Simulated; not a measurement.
# InSb: the cost of one run

Method: DFT PBE, scalar-relativistic, plane waves, PAW.

1 further run of the same task is left out (set aside as unsound or not needed).

## (1) Starting point

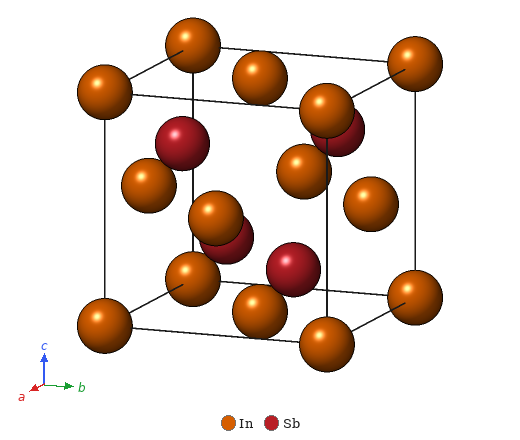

The starting structure, seen slightly off an axis (indium orange, antimony red). Atoms on the faces are drawn again on the opposite ones. The cell drawn here is the conventional one.

Structure file:

```cif
data_structure
_symmetry_space_group_name_H-M 'P 1'
_symmetry_Int_Tables_number 1
_cell_length_a 4.6932
_cell_length_b 4.6932
_cell_length_c 4.6932
_cell_angle_alpha 60.000
_cell_angle_beta 60.000
_cell_angle_gamma 60.000
_cell_volume 73.09
loop_
_atom_site_label
_atom_site_type_symbol
_atom_site_fract_x
_atom_site_fract_y
_atom_site_fract_z
_atom_site_occupancy
In1 In 0.00000 0.00000 0.00000 1
Sb1 Sb 0.75000 0.75000 0.75000 1
```

It is the result of an earlier relaxation at this level (volume 36.55 Å³/atom; gap on the mesh: none (metal)).

## (2) The cell under 12 GPa

What is minimised here is the enthalpy; the energy can go up as the cell is squeezed.

input.yaml

```yaml
crystal:
  lattice:
    - [0.0, 3.3185740836, 3.3185740836]
    - [3.3185740836, 0.0, 3.3185740836]
    - [3.3185740836, 3.3185740836, 0.0]
  atoms:
    - { symbol: In, position: [0.0, 0.0, 0.0] }
    - { symbol: Sb, position: [0.75, 0.75, 0.75] }
basis:
  ecutwfc: 420
kpoints:
  mp_grid: { grid: [12, 12, 12] }
hamiltonian:
  xc: pbe
scf:
  occupations: { method: fermi_dirac, width: 0.15 }
output:
  forces: true
  stress: true
  eigenvalues: true
relax:
  adjacent_minimum: "off"
  f_tol: 0.001
  max_steps: 60
  cell: { stress_tol: 0.02, p_target: 12.0 }
```

On the command line:

```
> dft run input.yaml --threads 1 --pin off --max-ram 3072MiB --backend cpu --events-out ev --progress --plain --runs-dir out
```

**Question.** How long does this run take on 1 thread of Arm Neoverse V2, shared host, and how much memory does it need?

About 61 s, with a peak of 0.43 GiB.
